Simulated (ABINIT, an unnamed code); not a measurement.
## A GW chain in ABINIT: MgTe (Fm-3m)

How does a plane-wave GW calculation on MgTe (Fm-3m) run from the first input to the gap?

Program: ABINIT 10.8.3. Level of theory: LDA and many-body steps on it, plane waves. Results are calculated unless marked as measured.

**1. The structure**

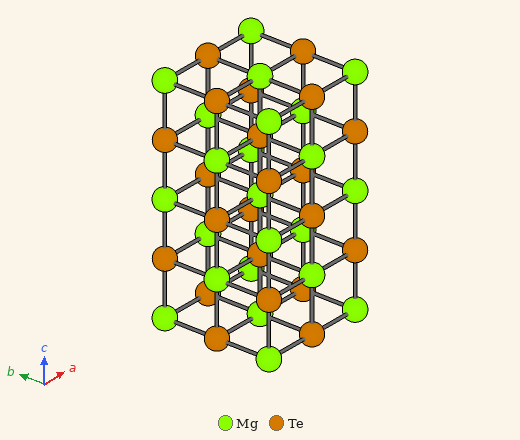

The starting structure, seen from a free direction (magnesium green, tellurium orange). 1×1×2 cells are drawn. This picture shows the conventional cell, with its axes. Some periodic images of atoms are drawn too.

The cell and positions are those that the Materials Project relaxed with its own functionals (PBE, PBE+U or r2SCAN), kept fixed. This is not the form that MgTe usually takes at ambient conditions. Spin-orbit coupling is left out unless a step names it.

**2. Ground state**

This step: ABINIT 10.8.3; DFT, LDA, plane waves, norm-conserving pseudopotentials.

The ground-state density comes first.

Contents of run.abi:

```
acell 3*1.0 Angstrom
rprim 
  -0.000000000000 2.972395220000 2.972395220000
  2.972395220000 -0.000000000000 2.972395220000
  2.972395220000 2.972395220000 -0.000000000000
ntypat 2
znucl 12 52
natom 2
typat 1 2
xred 
  0.000000000000 0.000000000000 0.000000000000
  0.500000000000 0.500000000000 0.500000000000
pp_dirpath "pseudos"
pseudos "Mg.upf, Te.upf"
ecut 38
ngkpt 6 6 6
nshiftk 1
shiftk 0 0 0
kptopt 1
chksymbreak 0
nband 18
occopt 1
tolvrs 1e-10
nstep 60
prtwf 0
optforces 0
optstress 0
indata_prefix "in"
outdata_prefix "out"
tmpdata_prefix "tmp"
```

Started as:

```bash
$ OMP_NUM_THREADS=1 mpirun -n 4 abinit run.abi > log
```

Numbers of over 12 decimals in the logs are rounded to 6 here.

Output:

```text
.Version 10.8.3 of ABINIT. v10.8.2 released Aug 2026.

 Symmetries : space group Fm -3 m (#225); Bravais cF (face-center cubic)
================================================================================
 Values of the parameters that define the memory need of the present run
     intxc =       0    ionmov =       0      iscf =       7    lmnmax =       6
     lnmax =       6     mgfft =      48  mpssoang =       3    mqgrid =    3001
     natom =       2  nloc_mem =       1    nspden =       1   nspinor =       1
    nsppol =       1      nsym =      48    n1xccc =    2501    ntypat =       2
    occopt =       1   xclevel =       1
-    mband =          18        mffmem =           1         mkmem =           4
       mpw =        3984          nfft =      110592          nkpt =          16
================================================================================
  Rough estimation (10% accuracy) of disk space for files :
================================================================================

--------------------------------------------------------------------------------
------------- Echo of variables that govern the present computation ------------
--------------------------------------------------------------------------------
 -outvars: echo values of preprocessed input variables --------
            acell      1.8897261259E+00  1.8897261259E+00  1.8897261259E+00 Bohr

      chksymbreak           0
             ecut      3.80000000E+01 Hartree
-          fftalg         312

              ixc       -1012
              kpt      0.00000000E+00  0.00000000E+00  0.00000000E+00
                       1.66666667E-01  0.00000000E+00  0.00000000E+00
                       3.33333333E-01  0.00000000E+00  0.00000000E+00
                       5.00000000E-01  0.00000000E+00  0.00000000E+00
                       1.66666667E-01  1.66666667E-01  0.00000000E+00
                       3.33333333E-01  1.66666667E-01  0.00000000E+00
                       5.00000000E-01  1.66666667E-01  0.00000000E+00
                      -3.33333333E-01  1.66666667E-01  0.00000000E+00
                      -1.66666667E-01  1.66666667E-01  0.00000000E+00
   [... 5 further rows ...]
                      -3.33333333E-01  3.33333333E-01  1.66666667E-01
                      -3.33333333E-01  5.00000000E-01  1.66666667E-01
         kptrlatt        6    0    0      0    6    0      0    0    6
          kptrlen      4.76619350E+01
P           mkmem           4
            natom           2
            nband          18
            ngfft          48      48      48
             nkpt          16
            nstep          60
             nsym          48
           ntypat           2
              occ      2.000000  2.000000  2.000000  2.000000  2.000000  2.000000
                       2.000000  2.000000  2.000000  2.000000  2.000000  2.000000
                       2.000000  0.000000  0.000000  0.000000  0.000000  0.000000
        optforces           0
        optstress           0
            prtwf           0
            rprim     -0.0000000000E+00  2.9723952200E+00  2.9723952200E+00
[...]
spgroup         225

           tolvrs      1.00000000E-10

             xred      0.0000000000E+00  0.0000000000E+00  0.0000000000E+00
[...]
znucl       12.00000   52.00000

================================================================================

 chkinp: Checking input parameters for consistency.

================================================================================
== DATASET  1 ==================================================================
-   mpi_nproc: 4, omp_nthreads: 1 (-1 if OMP is not activated)

--- !DatasetInfo
iteration_state: {dtset: 1, }
dimensions: {natom: 2, nkpt: 16, mband: 18, nsppol: 1, nspinor: 1, nspden: 1, mpw: 3984, }
cutoff_energies: {ecut:  38.0, pawecutdg:  -1.0, }
electrons: {nelect:   2.60000000E+01, charge:   0.00000000E+00, occopt:   1.00000000E+00, tsmear:   1.00000000E-02, }

 Real(R)+Recip(G) space primitive vectors, cartesian coordinates (Bohr,Bohr^-1):
 R(1)=  0.0000000  5.6170129  5.6170129  G(1)= -0.0890153  0.0890153  0.0890153
 R(2)=  5.6170129  0.0000000  5.6170129  G(2)=  0.0890153 -0.0890153  0.0890153
 R(3)=  5.6170129  5.6170129  0.0000000  G(3)=  0.0890153  0.0890153 -0.0890153
 Unit cell volume ucvol=  3.5444288E+02 bohr^3
 Angles (23,13,12)=  6.00000000E+01  6.00000000E+01  6.00000000E+01 degrees

 getcut: wavevector=  0.0000  0.0000  0.0000  ngfft=  48  48  48
         ecut(hartree)=     38.000   => boxcut(ratio)=   2.17753

--- Pseudopotential description ------------------------------------------------
- Mg Generated using ONCVPSP code by D. R. Hamann
- 12.00000  10.00000  180309                  znucl, zion, pspdat
12 -1012 1 -1 1510                            pspcod,pspxc,lmax,lloc,mmax
     nproj     2     2     0
  pspatm : epsatm=    9.23542517
         --- l  ekb(1:nproj) -->
[...]
pspatm: atomic psp has been read  and splines computed

- Te Generated using ONCVPSP code by D. R. Hamann
- 52.00000  16.00000  180309                  znucl, zion, pspdat
12 -1012 2 -1 1278                            pspcod,pspxc,lmax,lloc,mmax
     nproj     2     2     2
  pspatm : epsatm=   36.15519577
         --- l  ekb(1:nproj) -->
[...]
2   -5.964186   -1.845108
 pspatm: atomic psp has been read  and splines computed

   1.18015614E+03                                ecore*ucvol(ha*bohr**3)
--------------------------------------------------------------------------------

_setup2: Arith. and geom. avg. npw (full set) are    3965.190    3965.158

================================================================================

--- !BeginCycle
iteration_state: {dtset: 1, }
solver: {iscf: 7, nstep: 60, nline: 4, wfoptalg: 0, }
tolerances: {tolvrs: 1.00E-10, }

     iter   Etot(hartree)      deltaE(h)  residm     vres2
 ETOT  1  -163.90546057027    -1.639E+02 1.697E-01 1.043E+02
 ETOT  2  -163.97248635502    -6.703E-02 2.084E-02 3.456E+00
 ETOT  3  -163.97281869490    -3.323E-04 1.066E-03 1.868E-01
 ETOT  4  -163.97283301961    -1.432E-05 8.813E-04 1.468E-02
 ETOT  5  -163.97283374803    -7.284E-07 2.184E-04 2.256E-04
 ETOT  6  -163.97283377571    -2.768E-08 4.253E-05 1.056E-05
 ETOT  7  -163.97283377779    -2.078E-09 9.117E-05 2.496E-07
 ETOT  8  -163.97283377781    -2.058E-11 1.457E-05 3.565E-09
 ETOT  9  -163.97283377780     4.491E-12 3.948E-05 3.098E-11

 At SCF step    9       vres2   =  3.10E-11 < tolvrs=  1.00E-10 =>converged.

--- !ResultsGS
iteration_state: {dtset: 1, }
comment   : Summary of ground state results
lattice_vectors:
- [ -0.0000000,   5.6170129,   5.6170129, ]
- [  5.6170129,  -0.0000000,   5.6170129, ]
- [  5.6170129,   5.6170129,  -0.0000000, ]
lattice_lengths: [   7.94366,    7.94366,    7.94366, ]
lattice_angles: [ 60.000,  60.000,  60.000, ] # degrees, (23, 13, 12)
lattice_volume:   3.5444288E+02
convergence: {deltae:  4.491E-12, res2:  3.098E-11, residm:  3.948E-05, diffor:  0.000E+00, }
etotal    :  -1.63972834E+02
entropy   :   0.00000000E+00
fermie    :   1.50921774E-01
cartesian_stress_tensor: null
pressure_GPa: null
xred      :
- [  0.0000E+00,   0.0000E+00,   0.0000E+00, Mg]
- [  5.0000E-01,   5.0000E-01,   5.0000E-01, Te]
cartesian_forces: null
force_length_stats: {min: null, max: null, mean: null, }

 Integrated electronic density in atomic spheres:
 ------------------------------------------------
 Atom  Sphere_radius  Integrated_density
    1        2.00000          8.24642151
    2        2.00000         12.01293157
================================================================================

 ----iterations are completed or convergence reached----

 Mean square residual over all n,k,spin=   25.852E-08; max=  39.482E-06
 reduced coordinates (array xred) for    2 atoms
       0.000000000000      0.000000000000      0.000000000000
       0.500000000000      0.500000000000      0.500000000000
 rms dE/dt=  0.0000E+00; max dE/dt=  0.0000E+00; dE/dt below (all hartree)
    1       0.000000000000      0.000000000000      0.000000000000
    2       0.000000000000      0.000000000000      0.000000000000

 cartesian coordinates (angstrom) at end:
    1      0.000000     0.000000     0.000000
    2      2.972395     2.972395     2.972395
 length scales=  1.889726125908  1.889726125908  1.889726125908 bohr
              =  1.000000000000  1.000000000000  1.000000000000 angstroms
 prteigrs : about to open file out_EIG
 Fermi (or HOMO) energy (hartree) =   0.15092   Average Vxc (hartree)=  -0.36227
 Eigenvalues (hartree) for nkpt=  16  k points:
 kpt#   1, nband= 18, wtk=  0.00463, kpt=  0.0000  0.0000  0.0000 (reduced coord)
  -2.62117   -1.42322   -1.42322   -1.42322   -1.15973   -1.15973   -1.15931   -1.15931
  -1.15931   -0.27130    0.15092    0.15092    0.15092    0.22424    0.37401    0.37401
   0.37401    0.45761
 prteigrs : prtvol=0 or 1, do not print more k-points.

--- !EnergyTerms
iteration_state     : {dtset: 1, }
comment             : Components of total free energy in Hartree
kinetic             :  9.04904578700905E+01
hartree             :  4.69064237681525E+01
xc                  : -3.19762886996642E+01
Ewald energy        : -8.81663196914942E+01
psp_core            :  3.32960880637186E+00
local_psp           : -1.37604056402978E+02
non_local_psp       : -4.69526594282827E+01
total_energy        : -1.63972833777804E+02
total_energy_eV     : -4.46192811377587E+03
band_energy         : -2.54242031927809E+01

== END DATASET(S) ==============================================================
================================================================================

 -outvars: echo values of variables after computation  --------
           etotal     -1.6397283378E+02
            nband          18
             nkpt          16
          spgroup         225
 [... the other variables as echoed above ...]

 Calculation completed.
```

Run time: 9.7 s. Hardware: 4 MPI ranks of Intel Xeon Platinum 8488C (Sapphire Rapids), shared host; peak memory 0.39 GiB; 37 s of CPU time.

Numbers from this step:

- total energy: -4461.9281 eV
- gap: 0.3532 eV
- k of the valence top: 0, 0, 0
- k of the conduction bottom: 0.5, 0.5, 0
- least direct gap: 1.995 eV

The gap is indirect, with the least direct gap 1.64 eV higher.

**3. Bands along the symmetry lines**

Levels along a band path, at the cheap level, show where the edges lie and whether the meshes to come will hold them.

Contents of run.abi:

```
acell 3*1.0 Angstrom
rprim 
  -0.000000000000 2.972395220000 2.972395220000
  2.972395220000 -0.000000000000 2.972395220000
  2.972395220000 2.972395220000 -0.000000000000
ntypat 2
znucl 12 52
natom 2
typat 1 2
xred 
  0.000000000000 0.000000000000 0.000000000000
  0.500000000000 0.500000000000 0.500000000000
pp_dirpath "pseudos"
pseudos "Mg.upf, Te.upf"
ecut 38
iscf -2
irdden 1
kptopt 0
nkpt 50
kpt 
  0.00000000 0.00000000 0.00000000
  0.06250000 0.00000000 0.06250000
  0.12500000 0.00000000 0.12500000
  0.18750000 0.00000000 0.18750000
  0.25000000 0.00000000 0.25000000
  0.31250000 0.00000000 0.31250000
  0.37500000 0.00000000 0.37500000
  0.43750000 0.00000000 0.43750000
  0.50000000 0.00000000 0.50000000
  0.51562500 0.03125000 0.51562500
  0.53125000 0.06250000 0.53125000
  0.54687500 0.09375000 0.54687500
  0.56250000 0.12500000 0.56250000
  0.57812500 0.15625000 0.57812500
  0.59375000 0.18750000 0.59375000
  0.60937500 0.21875000 0.60937500
  0.62500000 0.25000000 0.62500000
  0.37500000 0.37500000 0.75000000
  0.32812500 0.32812500 0.65625000
  0.28125000 0.28125000 0.56250000
  0.23437500 0.23437500 0.46875000
  0.18750000 0.18750000 0.37500000
  0.14062500 0.14062500 0.28125000
  0.09375000 0.09375000 0.18750000
  0.04687500 0.04687500 0.09375000
  0.00000000 0.00000000 0.00000000
  0.06250000 0.06250000 0.06250000
  0.12500000 0.12500000 0.12500000
  0.18750000 0.18750000 0.18750000
  0.25000000 0.25000000 0.25000000
  0.31250000 0.31250000 0.31250000
  0.37500000 0.37500000 0.37500000
  0.43750000 0.43750000 0.43750000
  0.50000000 0.50000000 0.50000000
  0.50000000 0.46875000 0.53125000
  0.50000000 0.43750000 0.56250000
  0.50000000 0.40625000 0.59375000
  0.50000000 0.37500000 0.62500000
  0.50000000 0.34375000 0.65625000
  0.50000000 0.31250000 0.68750000
  0.50000000 0.28125000 0.71875000
  0.50000000 0.25000000 0.75000000
  0.50000000 0.21875000 0.71875000
  0.50000000 0.18750000 0.68750000
  0.50000000 0.15625000 0.65625000
  0.50000000 0.12500000 0.62500000
  0.50000000 0.09375000 0.59375000
  0.50000000 0.06250000 0.56250000
  0.50000000 0.03125000 0.53125000
  0.50000000 0.00000000 0.50000000
istwfk *1
nband 20
nbdbuf 2
tolwfr 1e-08
nstep 40
prtwf 0
prtvol 0
indata_prefix "in"
outdata_prefix "out"
tmpdata_prefix "tmp"
```

Output:

```text
.Version 10.8.3 of ABINIT. v10.8.2 released Aug 2026.

 Symmetries : space group Fm -3 m (#225); Bravais cF (face-center cubic)
[... echo of the input left out ...]
== DATASET  1 ==================================================================
-   mpi_nproc: 4, omp_nthreads: 1 (-1 if OMP is not activated)

--- !DatasetInfo
iteration_state: {dtset: 1, }
dimensions: {natom: 2, nkpt: 50, mband: 20, nsppol: 1, nspinor: 1, nspden: 1, mpw: 3996, }
cutoff_energies: {ecut:  38.0, pawecutdg:  -1.0, }
electrons: {nelect:   2.60000000E+01, charge:   0.00000000E+00, occopt:   1.00000000E+00, tsmear:   1.00000000E-02, }

 Real(R)+Recip(G) space primitive vectors, cartesian coordinates (Bohr,Bohr^-1):
 R(1)=  0.0000000  5.6170129  5.6170129  G(1)= -0.0890153  0.0890153  0.0890153
 R(2)=  5.6170129  0.0000000  5.6170129  G(2)=  0.0890153 -0.0890153  0.0890153
 R(3)=  5.6170129  5.6170129  0.0000000  G(3)=  0.0890153  0.0890153 -0.0890153
 Unit cell volume ucvol=  3.5444288E+02 bohr^3
 Angles (23,13,12)=  6.00000000E+01  6.00000000E+01  6.00000000E+01 degrees

 getcut: wavevector=  0.0000  0.0000  0.0000  ngfft=  48  48  48
         ecut(hartree)=     38.000   => boxcut(ratio)=   2.17753

--- Pseudopotential description ------------------------------------------------
- Mg Generated using ONCVPSP code by D. R. Hamann
- 12.00000  10.00000  180309                  znucl, zion, pspdat
12 -1012 1 -1 1510                            pspcod,pspxc,lmax,lloc,mmax
     nproj     2     2     0
  pspatm : epsatm=    9.23542517
         --- l  ekb(1:nproj) -->
             0    2.239033   -0.828749
             1   -6.545315   -2.523783
 pspatm: atomic psp has been read  and splines computed

- Te Generated using ONCVPSP code by D. R. Hamann
- 52.00000  16.00000  180309                  znucl, zion, pspdat
12 -1012 2 -1 1278                            pspcod,pspxc,lmax,lloc,mmax
     nproj     2     2     2
  pspatm : epsatm=   36.15519577
         --- l  ekb(1:nproj) -->
             0    6.378114    0.800275
[...]
pspatm: atomic psp has been read  and splines computed

--------------------------------------------------------------------------------

================================================================================
 prteigrs : about to open file out_EIG
 Non-SCF case, kpt    1 (  0.00000  0.00000  0.00000), residuals and eigenvalues=
  5.91E-09  1.51E-09  3.85E-09  6.42E-09  1.89E-09  5.16E-09  1.87E-09  3.21E-09
  6.58E-09  4.48E-09  1.39E-09  1.17E-09  5.84E-09  2.08E-09  3.17E-09  2.41E-09
  3.63E-09  9.08E-09  2.97E-05  1.32E-06
 -2.6212E+00 -1.4232E+00 -1.4232E+00 -1.4232E+00 -1.1597E+00 -1.1597E+00
 -1.1593E+00 -1.1593E+00 -1.1593E+00 -2.7130E-01  1.5092E-01  1.5092E-01
  1.5092E-01  2.2424E-01  3.7401E-01  3.7401E-01  3.7401E-01  4.5703E-01
  4.5773E-01  4.5868E-01
 Non-SCF case, kpt    2 (  0.06250  0.00000  0.06250), residuals and eigenvalues=
[...]
4.6081E-01  4.6097E-01
 Non-SCF case, kpt    3 (  0.12500  0.00000  0.12500), residuals and eigenvalues=
[...]
2.78E-09  8.54E-09  2.82E-05  4.62E-07
[...]
4.6709E-01  4.7360E-01
[...]
Non-SCF case, kpt   49 (  0.50000  0.03125  0.53125), residuals and eigenvalues=
[...]
5.6108E-01  6.3889E-01
 Non-SCF case, kpt   50 (  0.50000  0.00000  0.50000), residuals and eigenvalues=
[...]
-1.1593E+00 -1.1592E+00 -1.1592E+00 -2.1809E-01  1.1317E-03  8.4520E-02
  8.4520E-02  1.6390E-01  2.6538E-01  5.1767E-01  5.1767E-01  5.4764E-01
  5.4778E-01  6.5326E-01

--- !ResultsGS
iteration_state: {dtset: 1, }
comment   : Summary of ground state results
lattice_vectors:
- [ -0.0000000,   5.6170129,   5.6170129, ]
- [  5.6170129,  -0.0000000,   5.6170129, ]
- [  5.6170129,   5.6170129,  -0.0000000, ]
lattice_lengths: [   7.94366,    7.94366,    7.94366, ]
lattice_angles: [ 60.000,  60.000,  60.000, ] # degrees, (23, 13, 12)
lattice_volume:   3.5444288E+02
convergence: {deltae:  0.000E+00, res2:  0.000E+00, residm:  9.971E-09, diffor:  0.000E+00, }
etotal    :  -1.63972834E+02
entropy   :   0.00000000E+00
fermie    :   1.50921774E-01
cartesian_stress_tensor: null
pressure_GPa: null
xred      :
- [  0.0000E+00,   0.0000E+00,   0.0000E+00, Mg]
- [  5.0000E-01,   5.0000E-01,   5.0000E-01, Te]
cartesian_forces: null
force_length_stats: {min: null, max: null, mean: null, }

 Integrated electronic density in atomic spheres:
 ------------------------------------------------
 Atom  Sphere_radius  Integrated_density
[...]
================================================================================

 ----iterations are completed or convergence reached----

 Mean square residual over all n,k,spin=   42.427E-10; max=  99.715E-10
 reduced coordinates (array xred) for    2 atoms
       0.000000000000      0.000000000000      0.000000000000
       0.500000000000      0.500000000000      0.500000000000

 cartesian coordinates (angstrom) at end:
[...]
length scales=  1.889726125908  1.889726125908  1.889726125908 bohr
              =  1.000000000000  1.000000000000  1.000000000000 angstroms
 prteigrs : about to open file out_EIG
 Eigenvalues (hartree) for nkpt=  50  k points:
 kpt#   1, nband= 20, wtk=  1.00000, kpt=  0.0000  0.0000  0.0000 (reduced coord)
[...]
kpt#   2, nband= 20, wtk=  1.00000, kpt=  0.0625  0.0000  0.0625 (reduced coord)
[...]
kpt#   3, nband= 20, wtk=  1.00000, kpt=  0.1250  0.0000  0.1250 (reduced coord)
[...]
kpt#  49, nband= 20, wtk=  1.00000, kpt=  0.5000  0.0313  0.5313 (reduced coord)
[...]
0.51819    0.54374    0.56108    0.63889
 kpt#  50, nband= 20, wtk=  1.00000, kpt=  0.5000  0.0000  0.5000 (reduced coord)
  -2.62117   -1.42327   -1.42326   -1.42326   -1.15977   -1.15968   -1.15935   -1.15921
  -1.15921   -0.21809    0.00113    0.08452    0.08452    0.16390    0.26538    0.51767
   0.51767    0.54764    0.54778    0.65326

== END DATASET(S) ==============================================================
================================================================================

 -outvars: echo values of variables after computation  --------
            nband          20
             nkpt          50
          spgroup         225
 [... the other variables as echoed above ...]

 Calculation completed.
```

Wall time 14 s (4 MPI ranks); peak memory 0.36 GiB; 55 s of CPU time.

Numbers from this step:

- gap: 0.3483 eV
- k of the valence top: 0.0469, 0.0469, 0.0938
- k of the conduction bottom: 0.5, 0, 0.5
- least direct gap: 1.995 eV

The gap is 0.348 eV, −0.005 eV from the run before at this level.

Electronic bands along the path, in eV, zero at the top of the highest filled band:

```
    point  band 10  band 11  band 12  band 13  band 14  band 15  band 16  band 17
        Γ   -11.49     0.00     0.00     0.00     1.99     6.07     6.07     6.07
        X   -10.05    -4.08    -1.81    -1.81     0.35     3.11     9.97     9.97
        U   -10.05    -3.64    -3.39    -1.44     1.67     5.22     7.11     8.40
jump to K   -10.05    -3.64    -3.39    -1.44     1.67     5.22     7.11     8.40
        Γ   -11.49     0.00     0.00     0.00     1.99     6.07     6.07     6.07
        L   -10.38    -4.86    -0.50    -0.50     3.11     4.43     4.43     6.01
        W   -10.01    -3.22    -3.22    -2.76     3.19     5.24     6.44     6.44
        X   -10.05    -4.08    -1.81    -1.81     0.35     3.11     9.97     9.97
```

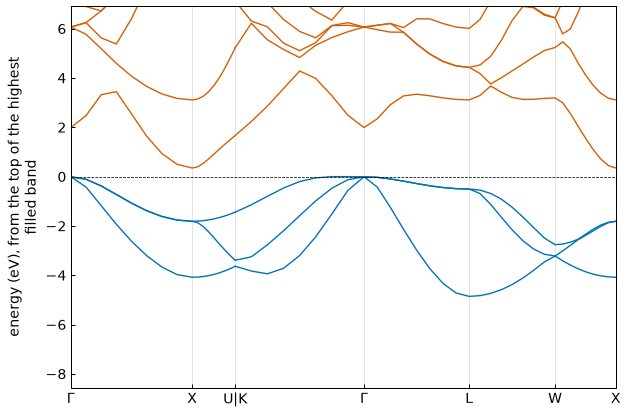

Electronic bands along the path; lines of filled and empty bands in two colours.

(Part 1 of 2 ends here.)

[Paths, hosts, dates, memory and timing lines, banners, echoed tables and standing remarks are left out of the program output.]

[Logs are printed without paths, hosts, clocks, repeated set-up lines and the standing remarks that a program may print on its own settings, such as how far it seeks lower states.]

[Runs of the session that timed out or met a known fault of the program may be left out.]

[Hosts, paths, dates, database ids (printed as entryN), source tags and the programs' standing remarks are cut or masked in the printed files.]

[G0W0 gaps are taken among the corrected bands and points alone; a level outside them can change the order at an edge.]

[Where the unnamed code stands beside ABINIT at settings called matched, ABINIT's density can come from a denser mesh and the files from another edition; pairs whose starting gaps differed by over 0.03 eV were left out, so agreement reads better than it is.]
